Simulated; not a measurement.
```xyz
4
Lattice="-3.4167 0.0000 0.0000 0.0000 0.0000 -3.4172 0.0000 -4.9813 0.0000" Properties=species:S:1:pos:R:3 pbc="T T T"
Hg   -1.7083   -2.4907   -1.7086
Hg    0.0000    0.0000    0.0000
O     0.0000   -2.4907   -0.0001
O    -1.7083    0.0000   -1.7087
```

Space group I4/mmm.

Level of theory: DFT PBE+D3(BJ), scalar-relativistic, plane waves, PAW.

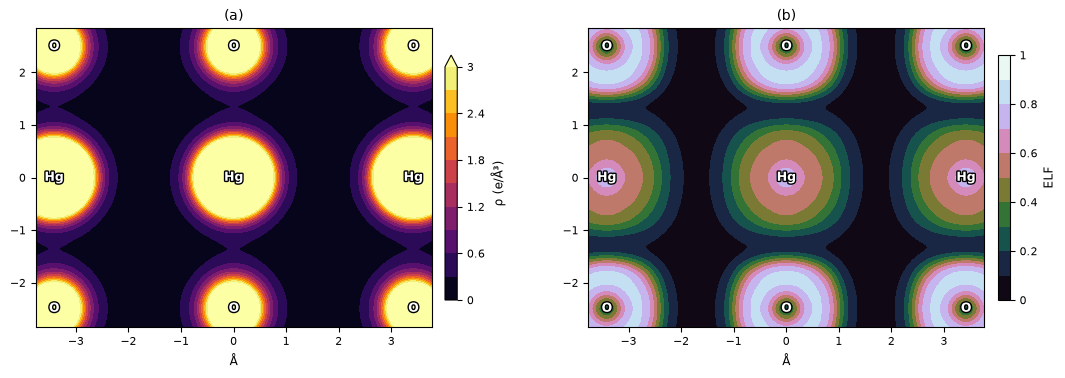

HgO. (a) valence charge density (pseudo); (b) electron localisation function on the (010) plane of the conventional cell.

Core electrons are frozen (PAW), and the valence fields are smoothed inside the atomic spheres.

Q: What does the map show?

A:
- The plane passes through Hg and O nuclei.
- Hg–O (2.49 Å): the density is about 0.34 e/Å³ at the midpoint, with its minimum of 0.3 e/Å³ about 1.4 Å from Hg; the ELF is about 0.15 at the midpoint: no localised pair shows between them.
- Between the atoms the lowest density in this plane is 0.04 e/Å³.
- The features right at Hg lie inside the PAW spheres, where the map follows smoothed inner orbitals and isn't to be read closely.

Q: Does the calculation make it a metal, or give it a gap?

A: It is metallic or semimetallic at this level of theory: no gap opens.

The PBE+D3(BJ) single point behind this (2 atoms in its input) took 9.2 s (wall time) on 2 threads of Arm Neoverse V2, with a peak memory of 0.48 GiB. The command was `dft run input.yaml --threads 2 --pin off --max-ram 4096MiB --backend cpu --events-out ev --progress --plain --runs-dir out`. The host was shared, and the program was a development build.
